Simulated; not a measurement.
# HfO₂: a line through a two-coordinate scan

Aim: follow the energy of HfO₂ (Fm-3m, No. 225; 3 atoms in the cell) along one coordinate, c/a of the conventional cell, with the other held at volume per atom = 11.203 Å³.

Program: an electronic-structure code. Level of theory: DFT PBEsol, scalar-relativistic, plane waves, PAW. These are calculated values, not measurements.

71 further runs of the same task are left out: 71 set aside as unsound or not needed.

## (1) Starting point

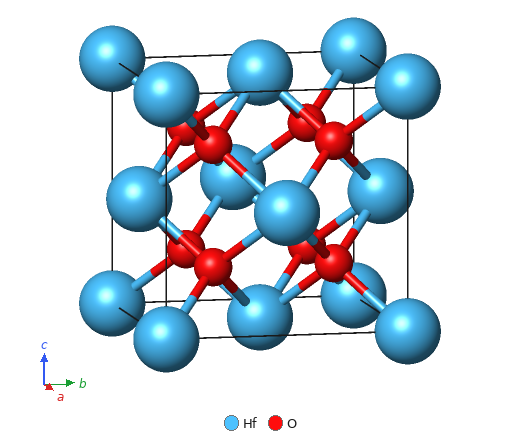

The starting structure, seen slightly off an axis (hafnium blue, oxygen red). Atoms on the faces are drawn again on the opposite ones. The cell drawn here is the conventional one.

Structure file:

```cif
data_structure
_symmetry_space_group_name_H-M 'P 1'
_symmetry_Int_Tables_number 1
_cell_length_a 3.5662
_cell_length_b 3.5662
_cell_length_c 3.5662
_cell_angle_alpha 60.000
_cell_angle_beta 60.000
_cell_angle_gamma 60.000
_cell_volume 32.07
loop_
_atom_site_label
_atom_site_type_symbol
_atom_site_fract_x
_atom_site_fract_y
_atom_site_fract_z
_atom_site_occupancy
Hf1 Hf 0.00000 0.00000 0.00000 1
O1 O 0.25000 0.25000 0.25000 1
O2 O 0.75000 0.75000 0.75000 1
```

This cell was relaxed beforehand with the same method: volume 10.69 Å³/atom, gap on the mesh 3.69 eV.

## (2) What is varied

The energy is mapped over volume and the cell's shape.

- volume per atom: 11 values from 9.407 to 11.973 Å³
- c/a of the conventional cell: 11 values from 0.886 to 1.128

Nothing else is relaxed (symmetry fixes all fractional coordinates). Energies count from the relaxed crystal. Points are written as (first, second).

## (3) Grid point (11.203 Å³, 0.886)

The input, input.yaml:

```yaml
crystal:
  lattice:
    - [0.0, 2.6664408199, 2.3635331428]
    - [2.6664408199, 0.0, 2.3635331428]
    - [2.6664408199, 2.6664408199, 0.0]
  atoms:
    - { symbol: Hf, position: [0.0, 0.0, 0.0] }
    - { symbol: O, position: [0.25, 0.25, 0.25] }
    - { symbol: O, position: [0.75, 0.75, 0.75] }
basis:
  ecutwfc: 520.0
kpoints:
  mp_grid: { grid: [8, 8, 8] }
hamiltonian:
  xc: pbesol
scf:
  occupations: { method: gaussian, width: 0.05 }
output:
  forces: true
  stress: true
  eigenvalues: true
```

Command:

```sh
$ dft run input.yaml --threads 1 --pin off --max-ram 2048MiB --backend cpu --events-out ev --progress --plain --runs-dir out
```

What it wrote (excerpt; [...] marks lines left out):

```text
Warning: RAYON_NUM_THREADS=1 ignored (pool sized by the plan → 1); use --threads N
[...]
Pseudopotentials: kind: paw
Pseudopotential: Hf, paw, valence charge 26, recommended cutoff 420 eV (normal), Hf.paw
Pseudopotential: O, paw, valence charge 6, recommended cutoff 420 eV (normal), O.paw
Functional definition: PBEsol
[...]
Crystal: 3 atoms, lattice volume = 33.609 Å³
Basis set: ecut = 520 eV, 901 PW (Γ), exchange–correlation on 54×54×60 points (8 copies of the dense FFT grid, shifted against one another)
Bands: 23, of which v1, the nominal top of the filled ones, is band 19 counted from 1 (18 counted from 0)
Symmetry: 16 space group operations
Space group: I4/mmm (ITA 139), of the structure as read, at distance tolerance 3.2e-5 Å
k-points: 59 of 512
[...]
SCF iter   1: F=—  HF=-16724.598956 eV  |F-HF|=—  |Δ(HF+E_count)|=         —  Δρ=1.52e-2  dr2=6.20e-2  ethr=1.77e-3  ⟨swp⟩=4.4  Hψ=4967  notcnv=0
[...]
SCF iter   6: F=-16724.584057 eV  HF=-16724.584057 eV  |F-HF|=1.91e-8  |Δ(HF+E_count)|=   2.86e-6  Δρ=1.44e-5  dr2=4.29e-8  ethr=2.63e-10  ⟨swp⟩=3.5  Hψ=6041  notcnv=0
[...]
SCF converged after 6 iterations
Free energy (F): -16724.584057 eV
[...]
E sigma→0 (E₀):  -16724.584057 eV
Fermi energy:    17.346932 eV
[...]
--- Forces (eV/Å), atoms counted from 1 ---
  atom   1  Hf     0.00000000     0.00000000     0.00000000
  atom   2  O     -0.00000000     0.00000000     0.00000000
  atom   3  O     -0.00000000     0.00000000     0.00000000
[...]
--- Stress (GPa, compression-positive) ---
      -28.249742       0.000000       0.000000
        0.000000     -28.249742      -0.000000
        0.000000      -0.000000      25.162954
  P = ⅓ Tr σ = -10.4455 GPa (-104.455 kbar)
--- Band table (eV; the first three rows and the last of 59) ---
  k-point 0: bands = ["-45.8612", "-14.4437", "-14.3618", "-14.3618", "-3.2189", "-0.2972", "4.2048", "4.2108", "4.2108", "4.2721", "4.2721", "4.2724", "4.4676", "10.0039", "10.2427", "10.2427", "14.2371", "14.2371", "15.9061", "18.3683", "18.7984", "21.3796", "25.0950"]
[...]
```

It took 1.2 s on 1 thread of AMD EPYC 9R45 (Zen 5), shared host; peak memory 0.41 GiB.

Energy on the map's scale: 168 meV/atom.

## (4) The run at (11.203 Å³, 0.930)

input.yaml, as its differences from that of step 3:

```diff
@@ -2,5 +2,5 @@
   lattice:
-    - [0.0, 2.6664408199, 2.3635331428]
-    - [2.6664408199, 0.0, 2.3635331428]
-    - [2.6664408199, 2.6664408199, 0.0]
+    - [0.0, 2.6239149458, 2.4407656826]
+    - [2.6239149458, 0.0, 2.4407656826]
+    - [2.6239149458, 2.6239149458, 0.0]
   atoms:
```

Command:

```sh
$ dft run input.yaml --threads 1 --pin off --max-ram 2048MiB --backend cpu --events-out ev --progress --plain --runs-dir out
```

What it wrote (excerpt; [...] marks lines left out):

```text
[...]
SCF converged after 6 iterations
Free energy (F): -16724.871239 eV
[...]
E sigma→0 (E₀):  -16724.871239 eV
Fermi energy:    17.235958 eV
[...]
--- Forces (eV/Å), atoms counted from 1 ---
  atom   1  Hf    -0.00000000     0.00000000    -0.00000000
  atom   2  O     -0.00000000    -0.00000000     0.00000000
  atom   3  O     -0.00000000     0.00000000     0.00000000
[...]
--- Stress (GPa, compression-positive) ---
      -21.589500       0.000000       0.000000
        0.000000     -21.589500       0.000000
        0.000000       0.000000      10.248047
  P = ⅓ Tr σ = -10.9770 GPa (-109.770 kbar)
--- Band table (eV; the first three rows and the last of 59) ---
  k-point 0: bands = ["-45.8494", "-14.4133", "-14.3633", "-14.3633", "-3.2379", "-0.4123", "4.2202", "4.2254", "4.2254", "4.2856", "4.2856", "4.2861", "4.4829", "9.9965", "10.1142", "10.1142", "14.3910", "14.3910", "15.3646", "18.6179", "19.0243", "20.9613", "25.2311"]
[...]
```

It took 1.2 s on 1 thread of AMD EPYC 9R45 (Zen 5), shared host; peak memory 0.4 GiB.

On the map this point reads 72 meV/atom.

## (5) Point (11.203 Å³, 0.953)

input.yaml, as its differences from that of step 4:

```diff
@@ -2,5 +2,5 @@
   lattice:
-    - [0.0, 2.6239149458, 2.4407656826]
-    - [2.6239149458, 0.0, 2.4407656826]
-    - [2.6239149458, 2.6239149458, 0.0]
+    - [0.0, 2.6029116229, 2.4803144855]
+    - [2.6029116229, 0.0, 2.4803144855]
+    - [2.6029116229, 2.6029116229, 0.0]
   atoms:
```

Command:

```sh
$ dft run input.yaml --threads 1 --pin off --max-ram 2048MiB --backend cpu --events-out ev --progress --plain --runs-dir out
```

What it wrote (excerpt; [...] marks lines left out):

```text
Warning: RAYON_NUM_THREADS=1 ignored (pool sized by the plan → 1); use --threads N
[...]
Pseudopotentials: kind: paw
Pseudopotential: Hf, paw, valence charge 26, recommended cutoff 420 eV (normal), Hf.paw
Pseudopotential: O, paw, valence charge 6, recommended cutoff 420 eV (normal), O.paw
Functional definition: PBEsol
[...]
Crystal: 3 atoms, lattice volume = 33.609 Å³
Basis set: ecut = 520 eV, 925 PW (Γ), exchange–correlation on 54×54×60 points (8 copies of the dense FFT grid, shifted against one another)
Bands: 23, of which v1, the nominal top of the filled ones, is band 19 counted from 1 (18 counted from 0)
Symmetry: 16 space group operations
Space group: I4/mmm (ITA 139), of the structure as read, at distance tolerance 3.2e-5 Å
k-points: 59 of 512
[...]
SCF iter   1: F=—  HF=-16724.978654 eV  |F-HF|=—  |Δ(HF+E_count)|=         —  Δρ=1.63e-2  dr2=7.34e-2  ethr=1.77e-3  ⟨swp⟩=4.3  Hψ=4975  notcnv=0
[...]
SCF iter   6: F=-16724.960656 eV  HF=-16724.960656 eV  |F-HF|=5.11e-9  |Δ(HF+E_count)|=   2.30e-6  Δρ=8.26e-6  dr2=1.15e-8  ethr=2.63e-10  ⟨swp⟩=3.6  Hψ=5858  notcnv=0
[...]
SCF converged after 6 iterations
Free energy (F): -16724.960656 eV
[...]
E sigma→0 (E₀):  -16724.960656 eV
Fermi energy:    17.194306 eV
[...]
--- Forces (eV/Å), atoms counted from 1 ---
  atom   1  Hf    -0.00000000     0.00000000     0.00000000
  atom   2  O      0.00000000     0.00000000     0.00000000
  atom   3  O     -0.00000000     0.00000000     0.00000000
[...]
--- Stress (GPa, compression-positive) ---
      -18.195121       0.000000       0.000000
        0.000000     -18.195121       0.000000
        0.000000       0.000000       3.018047
  P = ⅓ Tr σ = -11.1241 GPa (-111.241 kbar)
--- Band table (eV; the first three rows and the last of 59) ---
  k-point 0: bands = ["-45.8452", "-14.3990", "-14.3655", "-14.3655", "-3.2445", "-0.4483", "4.2262", "4.2303", "4.2303", "4.2903", "4.2903", "4.2909", "4.4884", "10.0002", "10.0706", "10.0706", "14.4772", "14.4772", "15.1179", "18.7434", "19.0823", "20.7908", "25.2747"]
[...]
```

Wall time 1.2 s (1 thread of AMD EPYC 9R45 (Zen 5), shared host); peak memory 0.41 GiB.

Energy on the map's scale: 43 meV/atom.

## (6) The run at (11.203 Å³, 0.976)

input.yaml, as its differences from that of step 5:

```diff
@@ -2,5 +2,5 @@
   lattice:
-    - [0.0, 2.6029116229, 2.4803144855]
-    - [2.6029116229, 0.0, 2.4803144855]
-    - [2.6029116229, 2.6029116229, 0.0]
+    - [0.0, 2.5820358263, 2.5205833736]
+    - [2.5820358263, 0.0, 2.5205833736]
+    - [2.5820358263, 2.5820358263, 0.0]
   atoms:
```

Command:

```sh
$ dft run input.yaml --threads 1 --pin off --max-ram 2048MiB --backend cpu --events-out ev --progress --plain --runs-dir out
```

What it wrote (excerpt; [...] marks lines left out):

```text
Warning: RAYON_NUM_THREADS=1 ignored (pool sized by the plan → 1); use --threads N
[...]
Pseudopotentials: kind: paw
Pseudopotential: Hf, paw, valence charge 26, recommended cutoff 420 eV (normal), Hf.paw
Pseudopotential: O, paw, valence charge 6, recommended cutoff 420 eV (normal), O.paw
Functional definition: PBEsol
[...]
Crystal: 3 atoms, lattice volume = 33.609 Å³
Basis set: ecut = 520 eV, 925 PW (Γ), exchange–correlation on 54×54×60 points (8 copies of the dense FFT grid, shifted against one another)
Bands: 23, of which v1, the nominal top of the filled ones, is band 19 counted from 1 (18 counted from 0)
Symmetry: 16 space group operations
Space group: I4/mmm (ITA 139), of the structure as read, at distance tolerance 3.2e-5 Å
k-points: 59 of 512
[...]
SCF iter   1: F=—  HF=-16725.032765 eV  |F-HF|=—  |Δ(HF+E_count)|=         —  Δρ=1.65e-2  dr2=7.47e-2  ethr=1.77e-3  ⟨swp⟩=4.4  Hψ=4968  notcnv=0
[...]
SCF iter   6: F=-16725.014397 eV  HF=-16725.014397 eV  |F-HF|=6.23e-9  |Δ(HF+E_count)|=   2.24e-6  Δρ=7.90e-6  dr2=1.01e-8  ethr=2.63e-10  ⟨swp⟩=3.4  Hψ=5815  notcnv=0
[...]
SCF converged after 6 iterations
Free energy (F): -16725.014397 eV
[...]
E sigma→0 (E₀):  -16725.014397 eV
Fermi energy:    17.148335 eV
[...]
--- Forces (eV/Å), atoms counted from 1 ---
  atom   1  Hf     0.00000000     0.00000000     0.00000000
  atom   2  O      0.00000000     0.00000000     0.00000000
  atom   3  O     -0.00000000     0.00000000     0.00000000
[...]
--- Stress (GPa, compression-positive) ---
      -14.740150       0.000000       0.000000
        0.000000     -14.740150       0.000000
        0.000000       0.000000      -4.138952
  P = ⅓ Tr σ = -11.2064 GPa (-112.064 kbar)
--- Band table (eV; the first three rows and the last of 59) ---
  k-point 0: bands = ["-45.8424", "-14.3858", "-14.3689", "-14.3689", "-3.2487", "-0.4699", "4.2307", "4.2331", "4.2331", "4.2934", "4.2934", "4.2938", "4.4918", "10.0095", "10.0407", "10.0407", "14.5704", "14.5704", "14.8863", "18.8688", "19.0771", "20.6768", "25.3061"]
[...]
```

Run time: 1.2 s. Hardware: 1 thread of AMD EPYC 9R45 (Zen 5), shared host; peak memory 0.42 GiB.

Energy on the map's scale: 25 meV/atom.

## (7) The run at (11.203 Å³, 1.000)

input.yaml, as its differences from that of step 6:

```diff
@@ -2,5 +2,5 @@
   lattice:
-    - [0.0, 2.5820358263, 2.5205833736]
-    - [2.5820358263, 0.0, 2.5205833736]
-    - [2.5820358263, 2.5820358263, 0.0]
+    - [0.0, 2.5613869844, 2.5613869844]
+    - [2.5613869844, 0.0, 2.5613869844]
+    - [2.5613869844, 2.5613869844, 0.0]
   atoms:
```

Command:

```sh
$ dft run input.yaml --threads 1 --pin off --max-ram 2048MiB --backend cpu --events-out ev --progress --plain --runs-dir out
```

What it wrote (excerpt; [...] marks lines left out):

```text
Warning: RAYON_NUM_THREADS=1 ignored (pool sized by the plan → 1); use --threads N
[...]
Pseudopotentials: kind: paw
Pseudopotential: Hf, paw, valence charge 26, recommended cutoff 420 eV (normal), Hf.paw
Pseudopotential: O, paw, valence charge 6, recommended cutoff 420 eV (normal), O.paw
Functional definition: PBEsol
[...]
Crystal: 3 atoms, lattice volume = 33.609 Å³
Basis set: ecut = 520 eV, 893 PW (Γ), exchange–correlation on 54×54×54 points (8 copies of the dense FFT grid, shifted against one another)
Bands: 23, of which v1, the nominal top of the filled ones, is band 19 counted from 1 (18 counted from 0)
Symmetry: 48 space group operations
Space group: Fm-3m (ITA 225), of the structure as read, at distance tolerance 3.2e-5 Å
k-points: 29 of 512
[...]
SCF iter   1: F=—  HF=-16725.050742 eV  |F-HF|=—  |Δ(HF+E_count)|=         —  Δρ=1.65e-2  dr2=7.51e-2  ethr=1.77e-3  ⟨swp⟩=4.4  Hψ=2437  notcnv=0
[...]
SCF iter   6: F=-16725.032266 eV  HF=-16725.032266 eV  |F-HF|=6.78e-9  |Δ(HF+E_count)|=   2.28e-6  Δρ=8.47e-6  dr2=1.07e-8  ethr=2.63e-10  ⟨swp⟩=3.1  Hψ=2915  notcnv=0
[...]
SCF converged after 6 iterations
Free energy (F): -16725.032266 eV
[...]
E sigma→0 (E₀):  -16725.032266 eV
Fermi energy:    17.071514 eV
[...]
--- Forces (eV/Å), atoms counted from 1 ---
  atom   1  Hf    -0.00000000     0.00000000     0.00000000
  atom   2  O      0.00000000     0.00000000    -0.00000000
  atom   3  O      0.00000000     0.00000000     0.00000000
[...]
--- Stress (GPa, compression-positive) ---
      -11.232069       0.000000       0.000000
       -0.000000     -11.232069      -0.000000
        0.000000       0.000000     -11.232069
  P = ⅓ Tr σ = -11.2321 GPa (-112.321 kbar)
--- Band table (eV; the first three rows and the last of 29) ---
  k-point 0: bands = ["-45.8415", "-14.3738", "-14.3738", "-14.3738", "-3.2501", "-0.4770", "4.2334", "4.2334", "4.2334", "4.2945", "4.2945", "4.2945", "4.4930", "10.0247", "10.0247", "10.0247", "14.6707", "14.6707", "14.6707", "18.9932", "18.9932", "20.6381", "25.3245"]
[...]
```

Run time: 0.75 s. Hardware: 1 thread of AMD EPYC 9R45 (Zen 5), shared host; peak memory 0.38 GiB.

Energy on the map's scale: 19 meV/atom.

## (8) Point (11.203 Å³, 1.024)

input.yaml, as its differences from that of step 7:

```diff
@@ -2,5 +2,5 @@
   lattice:
-    - [0.0, 2.5613869844, 2.5613869844]
-    - [2.5613869844, 0.0, 2.5613869844]
-    - [2.5613869844, 2.5613869844, 0.0]
+    - [0.0, 2.5408869444, 2.6028845858]
+    - [2.5408869444, 0.0, 2.6028845858]
+    - [2.5408869444, 2.5408869444, 0.0]
   atoms:
```

Command:

```sh
$ dft run input.yaml --threads 1 --pin off --max-ram 2048MiB --backend cpu --events-out ev --progress --plain --runs-dir out
```

What it wrote (excerpt; [...] marks lines left out):

```text
[...]
SCF converged after 6 iterations
Free energy (F): -16725.014285 eV
[...]
E sigma→0 (E₀):  -16725.014285 eV
Fermi energy:    17.102337 eV
[...]
--- Forces (eV/Å), atoms counted from 1 ---
  atom   1  Hf    -0.00000000     0.00000000    -0.00000000
  atom   2  O     -0.00000000     0.00000000     0.00000000
  atom   3  O      0.00000000     0.00000000     0.00000000
[...]
--- Stress (GPa, compression-positive) ---
       -7.648176       0.000000       0.000000
        0.000000      -7.648176       0.000000
        0.000000       0.000000     -18.328353
  P = ⅓ Tr σ = -11.2082 GPa (-112.082 kbar)
--- Band table (eV; the first three rows and the last of 59) ---
  k-point 0: bands = ["-45.8425", "-14.3803", "-14.3803", "-14.3632", "-3.2486", "-0.4699", "4.2311", "4.2311", "4.2343", "4.2930", "4.2937", "4.2937", "4.4917", "10.0224", "10.0224", "10.0462", "14.4697", "14.7788", "14.7788", "18.8341", "19.1163", "20.6727", "25.2856"]
[...]
```

Wall time 1.3 s (1 thread of AMD EPYC 9R45 (Zen 5), shared host); peak memory 0.41 GiB.

On the map this point reads 25 meV/atom.

## (9) The run at (11.203 Å³, 1.049)

input.yaml, as its differences from that of step 8:

```diff
@@ -2,5 +2,5 @@
   lattice:
-    - [0.0, 2.5408869444, 2.6028845858]
-    - [2.5408869444, 0.0, 2.6028845858]
-    - [2.5408869444, 2.5408869444, 0.0]
+    - [0.0, 2.5205472613, 2.645062296]
+    - [2.5205472613, 0.0, 2.645062296]
+    - [2.5205472613, 2.5205472613, 0.0]
   atoms:
```

Command:

```sh
$ dft run input.yaml --threads 1 --pin off --max-ram 2048MiB --backend cpu --events-out ev --progress --plain --runs-dir out
```

What it wrote (excerpt; [...] marks lines left out):

```text
[...]
SCF converged after 6 iterations
Free energy (F): -16724.960109 eV
[...]
E sigma→0 (E₀):  -16724.960109 eV
Fermi energy:    17.046055 eV
[...]
--- Forces (eV/Å), atoms counted from 1 ---
  atom   1  Hf    -0.00000000     0.00000000    -0.00000000
  atom   2  O      0.00000000     0.00000000     0.00000000
  atom   3  O      0.00000000     0.00000000     0.00000000
[...]
--- Stress (GPa, compression-positive) ---
       -3.981109       0.000000       0.000000
        0.000000      -3.981109       0.000000
        0.000000       0.000000     -25.460085
  P = ⅓ Tr σ = -11.1408 GPa (-111.408 kbar)
--- Band table (eV; the first three rows and the last of 59) ---
  k-point 0: bands = ["-45.8458", "-14.3888", "-14.3888", "-14.3542", "-3.2439", "-0.4486", "4.2258", "4.2258", "4.2330", "4.2889", "4.2905", "4.2905", "4.4877", "10.0336", "10.0336", "10.0741", "14.2830", "14.8950", "14.8950", "18.6189", "19.2375", "20.7636", "25.2155"]
[...]
```

Wall time 1.5 s (1 thread of AMD EPYC 9R45 (Zen 5), shared host); peak memory 0.42 GiB.

On the map this point reads 43 meV/atom.

## (10) Point (11.203 Å³, 1.075)

input.yaml, as its differences from that of step 9:

```diff
@@ -2,5 +2,5 @@
   lattice:
-    - [0.0, 2.5205472613, 2.645062296]
-    - [2.5205472613, 0.0, 2.645062296]
-    - [2.5205472613, 2.5205472613, 0.0]
+    - [0.0, 2.5003782373, 2.6879066051]
+    - [2.5003782373, 0.0, 2.6879066051]
+    - [2.5003782373, 2.5003782373, 0.0]
   atoms:
```

Command:

```sh
$ dft run input.yaml --threads 1 --pin off --max-ram 2048MiB --backend cpu --events-out ev --progress --plain --runs-dir out
```

What it wrote (excerpt; [...] marks lines left out):

```text
[...]
SCF converged after 6 iterations
Free energy (F): -16724.869302 eV
[...]
E sigma→0 (E₀):  -16724.869302 eV
Fermi energy:    16.978458 eV
[...]
--- Forces (eV/Å), atoms counted from 1 ---
  atom   1  Hf    -0.00000000     0.00000000     0.00000000
  atom   2  O      0.00000000     0.00000000     0.00000000
  atom   3  O      0.00000000     0.00000000     0.00000000
[...]
--- Stress (GPa, compression-positive) ---
       -0.222014       0.000000       0.000000
        0.000000      -0.222014       0.000000
        0.000000       0.000000     -32.653790
  P = ⅓ Tr σ = -11.0326 GPa (-110.326 kbar)
--- Band table (eV; the first three rows and the last of 59) ---
  k-point 0: bands = ["-45.8515", "-14.3993", "-14.3993", "-14.3470", "-3.2359", "-0.4133", "4.2173", "4.2173", "4.2294", "4.2821", "4.2850", "4.2850", "4.4807", "10.0582", "10.0582", "10.1087", "14.1101", "15.0196", "15.0196", "18.3677", "19.3563", "20.8916", "25.1142"]
[...]
```

Run time: 1.2 s. Hardware: 1 thread of AMD EPYC 9R45 (Zen 5), shared host; peak memory 0.41 GiB.

Energy on the map's scale: 73 meV/atom.

(Part 1 of 2 ends here.)
